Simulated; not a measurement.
# KBeSi: what a guessed cell relaxes into, part 2 of 3

Aim: relax a trial structure of KBeSi and see where it ends.

DFT PBE, scalar-relativistic, plane waves, PAW. The steps go on from the part before.

### 3 Coarse relaxation

File input.yaml:

```yaml
crystal:
  lattice:
    - [3.96365562, 0.0, 0.0]
    - [0.0, 3.96365562, 0.0]
    - [0.0, 0.0, 17.0]
  atoms:
    - { symbol: K, position: [0.0, 0.0, 0.49470588] }
    - { symbol: Be, position: [0.5, 0.5, 0.43411181] }
    - { symbol: Si, position: [0.5, 0.5, 0.56588819] }
  periodic: [true, true, false]
basis:
  ecutwfc: 420
kpoints:
  mp_grid: { grid: [4, 4, 1] }
hamiltonian:
  xc: pbe
scf:
  occupations: { method: gaussian, width: 0.1 }
  lower_state_search: "off"
output:
  forces: true
  stress: true
  eigenvalues: true
relax:
  adjacent_minimum: "off"
  f_tol: 0.04
  max_steps: 70
  cell: { stress_2d_tol: 0.16 }
```

Launch:

```sh
> dft run input.yaml --threads 1 --pin off --max-ram 2048MiB --backend cpu --events-out ev --progress --plain --runs-dir out
```

Output:

```text
Warning: crystal.periodic: the lattice vector that does not repeat stood 0.000° off the slab's normal, 17.000 Å along it as the deck builds it. The run solves the slab on a vector along the normal, 28.280 Å long, with every atom where it was (on the deck's vector they left 14.76 Å outside them, and the widest stretch free of ions among them is 1.21 Å). A fractional position that the run reports is one of the run's cell, which starts as this one, and not of the deck's: it goes into a deck with that cell's vectors. The slab on that cell runs as it stands in a deck that lists each atom with its symbol and moment, types crystal.periodic and leaves out crystal.checkpoint, crystal.saddle_side, crystal.structure_sha256, crystal.space_group, crystal.setting, crystal.reduce_to_primitive, crystal.supercell, crystal.defects and each atom's wyckoff. Where those keys changed the vectors of the plane, lay the indices of each lattice_plane and lattice_line anew on these rows. Along the normal they count this vector already. An outside_sphere can name other atoms there (type this run's as sites). In the order of the run's atom list the slab is: crystal.lattice: [[3.96365562, 0.0, 0.0], [0.0, 3.96365562, 0.0], [0.0, 0.0, 28.28039692]]; position: [0.0, 0.0, 0.29737913452170883]; position: [0.49999999999999994, 0.49999999999999994, 0.26095463903411154]; position: [0.49999999999999994, 0.49999999999999994, 0.34016846571190207];
Warning: RAYON_NUM_THREADS=1 ignored (pool sized by the plan → 1); use --threads N
crystal.periodic: the lattice vector that does not repeat stood 0.000° off the slab's normal, 17.000 Å along it as the deck builds it. The run solves the slab on a vector along the normal, 28.280 Å long, with every atom where it was (on the deck's vector they left 14.76 Å outside them, and the widest stretch free of ions among them is 1.21 Å). A fractional position that the run reports is one of the run's cell, which starts as this one, and not of the deck's: it goes into a deck with that cell's vectors. The slab on that cell runs as it stands in a deck that lists each atom with its symbol and moment, types crystal.periodic and leaves out crystal.checkpoint, crystal.saddle_side, crystal.structure_sha256, crystal.space_group, crystal.setting, crystal.reduce_to_primitive, crystal.supercell, crystal.defects and each atom's wyckoff. Where those keys changed the vectors of the plane, lay the indices of each lattice_plane and lattice_line anew on these rows. Along the normal they count this vector already. An outside_sphere can name other atoms there (type this run's as sites). In the order of the run's atom list the slab is: crystal.lattice: [[3.96365562, 0.0, 0.0], [0.0, 3.96365562, 0.0], [0.0, 0.0, 28.28039692]]; position: [0.0, 0.0, 0.29737913452170883]; position: [0.49999999999999994, 0.49999999999999994, 0.26095463903411154]; position: [0.49999999999999994, 0.49999999999999994, 0.34016846571190207];
Engine: dft, x86_64-unknown-linux-gnu
Pseudopotentials: kind: paw
Pseudopotential: K, paw, valence charge 9, recommended cutoff 420 eV (normal), K.paw
Pseudopotential: Be, paw, valence charge 2, recommended cutoff 420 eV (normal), Be.paw
Pseudopotential: Si, paw, valence charge 4, recommended cutoff 420 eV (normal), Si.paw
Functional definition: PBE
  parameter kappa = 0.804
  parameter beta = 0.06672455060314922
  exchange = pbe_x(kappa = kappa, mu = beta*pi^2/3)
  correlation = pbe_c(beta = beta)
Crystal: 3 atoms, lattice volume = 444.301 Å³
Basis set: ecut = 420 eV, 8727 PW (Γ), exchange–correlation on 54×54×384 points (8 copies of the dense FFT grid, shifted against one another)
Bands: 12, of which v1, the nominal top of the filled ones, is band 8 counted from 1 (7 counted from 0)
Symmetry: 8 space group operations
Space group: P4mm (ITA 99), of the structure as read, at distance tolerance 7.6e-5 Å
k-points: 6 of 16
Non-local potential: K, projectors of the file, l = 0: 3, l = 1: 2, l = 2: 2
Non-local potential: Be, projectors of the file, l = 0: 2, l = 1: 2, l = 2: 1
Non-local potential: Si, projectors of the file, l = 0: 2, l = 1: 2, l = 2: 2
PAW form: soft (Blöchl's): semilocal exchange-correlation on the pseudo side does not see the compensation charge
PAW one-centre angular grid: K, 110 points (default); XC on 64 Gauss nodes
PAW one-centre angular grid: Be, 110 points (default); XC on 64 Gauss nodes
PAW one-centre angular grid: Si, 110 points (default); XC on 64 Gauss nodes
Initial density: superposition of atomic densities (neutral atoms: chi_scale 0, normalization atom), corrected by the library's trained network
Initial wavefunctions: pseudopotential atomic-orbital guess
Functional: x = pbe(κ = 0.804, μ = 0.2195149727645171), c = pbe(β = 0.06672455060314922)
SCF iter   1: F=—  HF=-2261.522626 eV  |F-HF|=—  |Δ(HF+E_count)|=         —  Δρ=4.90e-3  dr2=1.82e0  ethr=1.77e-3  ⟨swp⟩=14.7  Hψ=882  notcnv=0
preconditioner: auto → LDOS  [insulator: Δε(μ)=0.262 eV  Ē_g=5.236 eV  σ=0.100 eV  W_gap=0.81  n_scr=12 (ndim 8)  ℏωp=4.7 eV  f_vac=0.742  D(μ)=2.82/eV (n_scr^D=8)  ε∞_Penn≈1.8  β→1.0]
SCF iter   2: F=—  HF=-2261.513104 eV  |F-HF|=—  |Δ(HF+E_count)|=   9.52e-3  Δρ=5.96e-3  dr2=1.86e0  ethr=1.77e-3  ⟨swp⟩=3.7  Hψ=184  notcnv=0  defer=2
SCF iter   3: F=—  HF=-2261.408200 eV  |F-HF|=—  |Δ(HF+E_count)|=   1.05e-1  Δρ=1.84e-3  dr2=1.50e-1  ethr=1.77e-3  ⟨swp⟩=2.5  Hψ=99  notcnv=0  defer=2
SCF iter   4: F=—  HF=-2261.404049 eV  |F-HF|=—  |Δ(HF+E_count)|=   4.15e-3  Δρ=3.50e-4  dr2=9.10e-3  ethr=9.97e-4  ⟨swp⟩=2.3  Hψ=119  notcnv=0  defer=2
SCF iter   5: F=—  HF=-2261.403318 eV  |F-HF|=—  |Δ(HF+E_count)|=   7.31e-4  Δρ=1.78e-4  dr2=6.93e-4  ethr=6.07e-5  ⟨swp⟩=1.8  Hψ=87  notcnv=0  defer=2
SCF iter   6: F=—  HF=-2261.403314 eV  |F-HF|=—  |Δ(HF+E_count)|=   4.42e-6  Δρ=1.16e-4  dr2=5.27e-4  ethr=4.62e-6  ⟨swp⟩=2.2  Hψ=97  notcnv=0  defer=2
SCF iter   7: F=—  HF=-2261.403291 eV  |F-HF|=—  |Δ(HF+E_count)|=   2.29e-5  Δρ=4.15e-5  dr2=5.43e-5  ethr=3.51e-6  ⟨swp⟩=1.2  Hψ=77  notcnv=0  defer=2
SCF iter   8: F=—  HF=-2261.403334 eV  |F-HF|=—  |Δ(HF+E_count)|=   4.28e-5  Δρ=1.12e-5  dr2=2.05e-6  ethr=3.62e-7  ⟨swp⟩=1.7  Hψ=80  notcnv=0  defer=2
SCF iter   9: F=—  HF=-2261.403334 eV  |F-HF|=—  |Δ(HF+E_count)|=   4.27e-7  Δρ=3.53e-6  dr2=1.99e-7  ethr=1.37e-8  ⟨swp⟩=2.2  Hψ=105  notcnv=0  defer=2
SCF iter  10: F=—  HF=-2261.403334 eV  |F-HF|=—  |Δ(HF+E_count)|=   7.18e-8  Δρ=2.78e-6  dr2=1.79e-7  ethr=6.67e-10  ⟨swp⟩=10.7  Hψ=435  notcnv=0
SCF iter  11: F=-2261.403334 eV  HF=-2261.403334 eV  |F-HF|=9.97e-9  |Δ(HF+E_count)|=   2.15e-9  Δρ=1.45e-6  dr2=5.11e-8  ethr=6.67e-10  ⟨swp⟩=3.0  Hψ=247  notcnv=0
SCF 1 converged in 11 iterations: F = -2261.403334 eV  dr2 = 5.11e-8
relax step   1: F+E_penalty+E_count = -2261.40333416 eV  Δ(F+E_penalty+E_count) = +0.000e0 eV  max|allowed force component| = 4.267e-1 eV/Å  Δτ_max = 0.0000 Å  P = +4.058 N/m  Ω = 444.301 Å³  fix = [c, alpha, beta]  reactions: c +0.000 N/m  (11 SCF iters, dr2 threshold 1.00e-7 eV, accepted)
Crystal: 3 atoms, lattice volume = 488.662 Å³
Basis set: ecut = 420 eV, 9495 PW (Γ), exchange–correlation on 54×54×384 points (8 copies of the dense FFT grid, shifted against one another)
Initial density: handed on by an earlier stage of this run
Initial wavefunctions: those handed on with the density
iter 1 solved again at ethr=2.91e-4 eV; its pass at ethr=3.10e-3 eV (dr2=4.37e-2 eV) is discarded
SCF iter   1: F=—  HF=-2261.756622 eV  |F-HF|=—  |Δ(HF+E_count)|=         —  Δρ=1.27e-3  dr2=4.39e-2  ethr=2.91e-4  ⟨swp⟩=1.3  Hψ=731  notcnv=0
preconditioner: auto → LDOS  [insulator: Δε(μ)=0.173 eV  Ē_g=5.005 eV  σ=0.100 eV  W_gap=0.74  n_scr=16 (ndim 8)  ℏωp=4.4 eV  f_vac=0.752  D(μ)=3.86/eV (n_scr^D=10)  ε∞_Penn≈1.8  β→1.0]
SCF iter   2: F=—  HF=-2261.751226 eV  |F-HF|=—  |Δ(HF+E_count)|=   5.40e-3  Δρ=5.61e-4  dr2=4.47e-3  ethr=2.91e-4  ⟨swp⟩=2.0  Hψ=83  notcnv=0
SCF iter   3: F=—  HF=-2261.751748 eV  |F-HF|=—  |Δ(HF+E_count)|=   5.22e-4  Δρ=2.02e-4  dr2=4.72e-4  ethr=2.98e-5  ⟨swp⟩=2.2  Hψ=111  notcnv=0
SCF iter   4: F=—  HF=-2261.751897 eV  |F-HF|=—  |Δ(HF+E_count)|=   1.50e-4  Δρ=9.55e-5  dr2=1.95e-4  ethr=3.14e-6  ⟨swp⟩=2.7  Hψ=120  notcnv=0
SCF iter   5: F=—  HF=-2261.751722 eV  |F-HF|=—  |Δ(HF+E_count)|=   1.76e-4  Δρ=4.40e-5  dr2=2.99e-5  ethr=1.30e-6  ⟨swp⟩=1.7  Hψ=95  notcnv=0
SCF iter   6: F=—  HF=-2261.751723 eV  |F-HF|=—  |Δ(HF+E_count)|=   1.51e-6  Δρ=2.53e-5  dr2=7.47e-6  ethr=1.99e-7  ⟨swp⟩=3.0  Hψ=119  notcnv=0
SCF iter   7: F=-2261.751724 eV  HF=-2261.751723 eV  |F-HF|=2.38e-7  |Δ(HF+E_count)|=   3.68e-7  Δρ=6.15e-6  dr2=2.73e-7  ethr=2.00e-9  ⟨swp⟩=8.5  Hψ=500  notcnv=0
SCF 2 converged in 7 iterations: F = -2261.751724 eV  dr2 = 2.73e-7
relax step   2: F+E_penalty+E_count = -2261.75172369 eV  Δ(F+E_penalty+E_count) = -3.484e-1 eV  max|allowed force component| = 4.623e-1 eV/Å  Δτ_max = 0.0415 Å  P = +2.546 N/m  Ω = 488.662 Å³  energy of the carried Pulay correction = -4.376e-4 eV  fix = [c, alpha, beta]  reactions: c +0.000 N/m  (7 SCF iters, dr2 threshold 3.00e-7 eV, accepted)
Crystal: 3 atoms, lattice volume = 535.156 Å³
Basis set: ecut = 420 eV, 10447 PW (Γ), exchange–correlation on 54×54×384 points (8 copies of the dense FFT grid, shifted against one another)
iter 1 solved again at ethr=6.28e-4 eV; its pass at ethr=3.10e-3 eV (dr2=9.42e-2 eV) is discarded
SCF iter   1: F=—  HF=-2261.898958 eV  |F-HF|=—  |Δ(HF+E_count)|=         —  Δρ=2.51e-3  dr2=9.59e-2  ethr=6.28e-4  ⟨swp⟩=1.0  Hψ=728  notcnv=0
preconditioner: auto → LDOS  [insulator: Δε(μ)=0.418 eV  Ē_g=5.190 eV  σ=0.100 eV  W_gap=0.55  n_scr=24 (ndim 8)  ℏωp=4.2 eV  f_vac=0.761  D(μ)=2.40/eV (n_scr^D=8)  ε∞_Penn≈1.7  β→1.0]
SCF iter   2: F=—  HF=-2261.880151 eV  |F-HF|=—  |Δ(HF+E_count)|=   1.88e-2  Δρ=1.33e-3  dr2=3.42e-2  ethr=6.28e-4  ⟨swp⟩=2.3  Hψ=117  notcnv=0
SCF iter   3: F=—  HF=-2261.880197 eV  |F-HF|=—  |Δ(HF+E_count)|=   4.59e-5  Δρ=2.46e-4  dr2=8.22e-4  ethr=2.28e-4  ⟨swp⟩=2.0  Hψ=94  notcnv=0
SCF iter   4: F=—  HF=-2261.880539 eV  |F-HF|=—  |Δ(HF+E_count)|=   3.42e-4  Δρ=1.08e-4  dr2=2.32e-4  ethr=5.48e-6  ⟨swp⟩=2.5  Hψ=120  notcnv=0
SCF iter   5: F=—  HF=-2261.880527 eV  |F-HF|=—  |Δ(HF+E_count)|=   1.21e-5  Δρ=2.96e-5  dr2=2.11e-5  ethr=1.55e-6  ⟨swp⟩=2.2  Hψ=93  notcnv=0
SCF iter   6: F=—  HF=-2261.880533 eV  |F-HF|=—  |Δ(HF+E_count)|=   5.86e-6  Δρ=1.21e-5  dr2=1.10e-6  ethr=1.40e-7  ⟨swp⟩=2.3  Hψ=102  notcnv=0
SCF iter   7: F=-2261.880534 eV  HF=-2261.880534 eV  |F-HF|=9.14e-8  |Δ(HF+E_count)|=   4.16e-7  Δρ=2.39e-6  dr2=9.59e-8  ethr=2.00e-9  ⟨swp⟩=9.8  Hψ=445  notcnv=0
SCF 3 converged in 7 iterations: F = -2261.880534 eV  dr2 = 9.59e-8
relax step   3: F+E_penalty+E_count = -2261.88053362 eV  Δ(F+E_penalty+E_count) = -1.288e-1 eV  max|allowed force component| = 1.602e0 eV/Å  Δτ_max = 0.1389 Å  P = +1.554 N/m  Ω = 535.156 Å³  energy of the carried Pulay correction = -8.539e-4 eV  fix = [c, alpha, beta]  reactions: c +0.000 N/m  (7 SCF iters, dr2 threshold 3.00e-7 eV, accepted)
[... 14 lines left out ...]
relax step   4: F+E_penalty+E_count = -2262.08153233 eV  Δ(F+E_penalty+E_count) = -2.010e-1 eV  max|allowed force component| = 4.730e-2 eV/Å  Δτ_max = 0.1821 Å  P = +0.575 N/m  Ω = 579.961 Å³  energy of the carried Pulay correction = -1.220e-3 eV  fix = [c, alpha, beta]  reactions: c +0.000 N/m  (8 SCF iters, dr2 threshold 3.00e-7 eV, accepted)
[... 12 lines left out ...]
relax step   5: F+E_penalty+E_count = -2262.10607445 eV  Δ(F+E_penalty+E_count) = -2.454e-2 eV  max|allowed force component| = 2.301e-2 eV/Å  Δτ_max = 0.1201 Å  P = +0.104 N/m  Ω = 612.495 Å³  energy of the carried Pulay correction = -1.466e-3 eV  fix = [c, alpha, beta]  reactions: c +0.000 N/m  (7 SCF iters, dr2 threshold 3.00e-7 eV, accepted)
[... 11 lines left out ...]
relax step   6: F+E_penalty+E_count = -2262.11822576 eV  Δ(F+E_penalty+E_count) = -1.215e-2 eV  max|allowed force component| = 2.557e-2 eV/Å  Δτ_max = 0.0000 Å  P = +0.192 N/m  Ω = 612.495 Å³  fix = [c, alpha, beta]  reactions: c +0.000 N/m  stress off target by 1.92e-1 N/m on what of the cell is left free  SCF on the basis re-selected at this cell (its energy is not comparable with the rows above)  (6 SCF iters)
[... 12 lines left out ...]
relax step   7: F+E_penalty+E_count = -2262.12105650 eV  Δ(F+E_penalty+E_count) = -2.831e-3 eV  max|allowed force component| = 5.894e-3 eV/Å  Δτ_max = 0.0134 Å  P = +0.034 N/m  Ω = 624.747 Å³  energy of the carried Pulay correction = -1.033e-4 eV  fix = [c, alpha, beta]  reactions: c +0.000 N/m  (6 SCF iters, dr2 threshold 6.17e-8 eV, accepted)
iter 1 solved again at ethr=2.92e-6 eV; its pass at ethr=3.10e-3 eV (dr2=4.38e-4 eV) is discarded
SCF iter   1: F=—  HF=-2262.121111 eV  |F-HF|=—  |Δ(HF+E_count)|=         —  Δρ=4.25e-6  dr2=1.92e-8  ethr=2.92e-6  ⟨swp⟩=3.5  Hψ=1000  notcnv=0
eigensolver tolerance schedule: the retry pair's looser diagonalisation over-reported the residual by 22794.52 of it (diagonalisation noise at an unbounded share of the residual, at the tolerance the schedule requests for it); recorded, not acted on — ethr = c·dr2/N_el stays at c = 1.0e-1
preconditioner: auto → LDOS  [insulator: Δε(μ)=0.130 eV  Ē_g=4.907 eV  σ=0.100 eV  W_gap=0.58  n_scr=32 (ndim 8)  ℏωp=3.9 eV  f_vac=0.760  D(μ)=1.86/eV (n_scr^D=6)  ε∞_Penn≈1.6  β→1.0]
SCF iter   2: F=—  HF=-2262.121169 eV  |F-HF|=—  |Δ(HF+E_count)|=   5.79e-5  Δρ=1.26e-6  dr2=1.18e-8  ethr=1.28e-10  ⟨swp⟩=4.0  Hψ=189  notcnv=0
SCF iter   3: F=—  HF=-2262.121169 eV  |F-HF|=—  |Δ(HF+E_count)|=   1.10e-7  Δρ=4.43e-7  dr2=1.26e-9  ethr=7.84e-11  ⟨swp⟩=1.2  Hψ=73  notcnv=0
SCF iter   4: F=—  HF=-2262.121169 eV  |F-HF|=—  |Δ(HF+E_count)|=   1.26e-7  Δρ=1.26e-7  dr2=3.38e-10  ethr=8.43e-12  ⟨swp⟩=2.3  Hψ=107  notcnv=0
SCF iter   5: F=-2262.121169 eV  HF=-2262.121169 eV  |F-HF|=3.90e-9  |Δ(HF+E_count)|=   2.37e-9  Δρ=7.34e-8  dr2=5.50e-11  ethr=1.37e-12  ⟨swp⟩=9.2  Hψ=339  notcnv=0
SCF 8 converged in 5 iterations: F = -2262.121169 eV  dr2 = 5.50e-11
relax step   8: F+E_penalty+E_count = -2262.12116872 eV  Δ(F+E_penalty+E_count) = -1.122e-4 eV  max|allowed force component| = 5.919e-3 eV/Å  Δτ_max = 0.0000 Å  P = +0.034 N/m  Ω = 624.747 Å³  fix = [c, alpha, beta]  reactions: c +0.000 N/m  stress off target by 3.40e-2 N/m on what of the cell is left free  SCF on the basis re-selected at this cell (its energy is not comparable with the rows above)  (5 SCF iters)
basis re-selected at this cell: Δ(F+E_penalty+E_count) = -1.122e-4 eV, ΔP = +0.000 N/m vs the last step (what re-selecting the basis moved, of the pressure what is left beyond the Pulay correction that the steps carried, after the strain that the cell walked since its last selection, with what the two solves' SCF thresholds leave and, on support functions, any second-order correction that the steps lacked; it is no measure of the basis error at this ecutwfc). This SCF's stress stands 3.40e-2 N/m from its target on what of the cell is left free (relax.cell.stress_2d_tol is 1.60e-1 N/m) and its largest allowed force component is 5.92e-3 eV/Å (relax.f_tol is 4.00e-2 eV/Å): within both
SCF converged after 5 iterations
Free energy (F): -2262.121169 eV
Harris-Foulkes:  -2262.121169 eV  (|F-HF|=3.90e-9)
Internal energy: -2262.111881 eV  (E = F + TS)
E sigma→0 (E₀):  -2262.116525 eV
Entropy (-TS):   -0.009288 eV (-3.096 meV/atom)
Fermi energy:    -3.951261 eV
--- Per-component energies (eV) ---
  E_band       = -218.115882
  E_kinetic    = 303.737716
  E_local      = -6340.072576  (includes V_loc(G=0)·N_el)
  E_nonlocal   = 45.349092
  E_hartree    = 3014.479872
  E_xc         = -203.818183
  E_vxc        = -223.878885  (∫ρ·V_xc dr)
  E_paw        = -1353.559602  (= ΣΔE_a)
  E_vpaw       = -32.211175  (= ΣTr[D̂ρ^β])
  E_aug_tail   = 0.000004  (compensation charges beyond the density's cutoff)
  E_ewald      = 2271.771796
  E_smearing   = -0.009288  (= −TS)
  E_closure    = 0.000000  (closes the sum)
  Σ components = -2262.121169   (vs F -2262.121169, Δ=0.00e0)
--- Forces (eV/Å), atoms counted from 1 ---
  atom   1  K     -0.00000000     0.00000000    -0.00490471
  atom   2  Be    -0.00000000     0.00000000    -0.00101034
  atom   3  Si     0.00000000    -0.00000000     0.00592096
  max |Σ_I F_I| component: 5.92e-6 eV/Å
--- 2D stress c σ (N/m, compression-positive) ---
        0.033986      -0.000000      -0.000000
       -0.000000       0.033986       0.000000
       -0.000000       0.000000       0.000000
  P = ½ c Tr σ = 0.0340 N/m
--- Band table (eV; the first three rows and the last of 6) ---
  k-point 0: bands = ["-33.8769", "-17.4532", "-17.3518", "-17.3518", "-10.8401", "-6.0171", "-3.9229", "-3.3281", "-3.3281", "-0.6574", "-0.4539", "-0.4539"]
  k-point 1: bands = ["-33.8761", "-17.4504", "-17.3843", "-17.3480", "-10.6794", "-5.8829", "-4.4459", "-3.6275", "-3.4615", "-1.4247 (-1.4247°)", "-0.2503", "-0.2040"]
  k-point 2: bands = ["-33.8753", "-17.4477", "-17.4162", "-17.3442", "-10.5027", "-5.7191", "-5.1333", "-3.5857", "-3.4228", "-2.1528", "0.0130", "0.3749"]
  k-point 5: bands = ["-33.8738", "-17.4429", "-17.3948", "-17.3948", "-10.4917", "-5.3284", "-4.4703", "-4.4703", "-3.0321", "-1.9691", "-1.9691", "0.0540"]
  ° read free of the cell's end (the report's vacuum.weakly_bound_levels)
--- Relaxed structure (6 steps of the walk, 6 accepted, 2 SCFs on fresh bases) ---
  F+E_penalty+E_count = -2262.12116872 eV   max|allowed force component| = 5.919e-3 eV/Å   (the final SCF, on the basis selected at the relaxed cell)
  cell:  # Å, volume = 624.7473 Å³
    - [4.700125356664248, -9.988451709401051e-34, 5.462248582796826e-80]
    - [-9.988451709401051e-34, 4.700125356664248, -1.2871875242939258e-96]
    - [3.8972749604619216e-79, -9.18399013118712e-96, 28.28039692]
  atoms:
    - { symbol: K, position: [1.7245168896112642e-17, -1.0527776913270307e-33, 0.30981939824366866] }
    - { symbol: Be, position: [0.49999999999999994, 0.49999999999999994, 0.25772119142787914] }
    - { symbol: Si, position: [0.49999999999999994, 0.49999999999999994, 0.33096164959617447] }
```

Wall time 16 s (1 thread of AMD EPYC 9R45 (Zen 5), shared host); peak memory 0.6 GiB.

The steps of the relaxation:

| step | energy from step 1 (eV/cell) | largest force component (eV/Å) | area (Å²) |
| --- | --- | --- | --- |
| 1 | 0.0000 | 0.4267 | 15.711 |
| 2 | -0.3484 | 0.4623 | 17.279 |
| 3 | -0.4772 | 1.6024 | 18.923 |
| 4 | -0.6782 | 0.0473 | 20.508 |
| 5 | -0.7027 | 0.0230 | 21.658 |
| 6 | -0.7149 | 0.0256 | 21.658 |
| 7 | -0.7177 | 0.0059 | 22.091 |
| 8 | -0.7178 | 0.0059 | 22.091 |

Step 1 is the start. The plane-wave basis is chosen anew at steps 6, 8, where the geometry repeats and the energy can jump. The program itself set the box along c to 28.3 Å, to cut off the images.

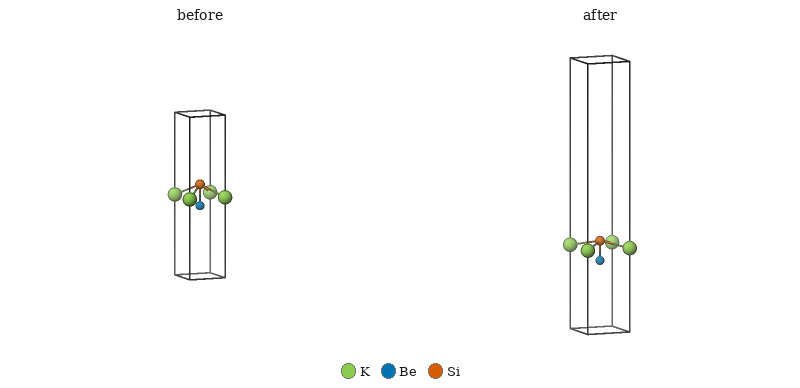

The sheet before (left) and after (right) the relaxation, at one scale.

|  | before | after |
| --- | --- | --- |
| a (Å) | 3.964 | 4.700 |
| b (Å) | 3.964 | 4.700 |
| γ (°) | 90.0 | 90.0 |
| area (Å²/atom) | 5.24 | 7.36 |
| thickness between outermost nuclei (Å) | 2.24 | 2.07 |
| shortest distance (Å) | 2.240 | 2.071 |
| layer group | p4mm (No. 55) | p4mm (No. 55) |

(Continued in part 3 of 3.)
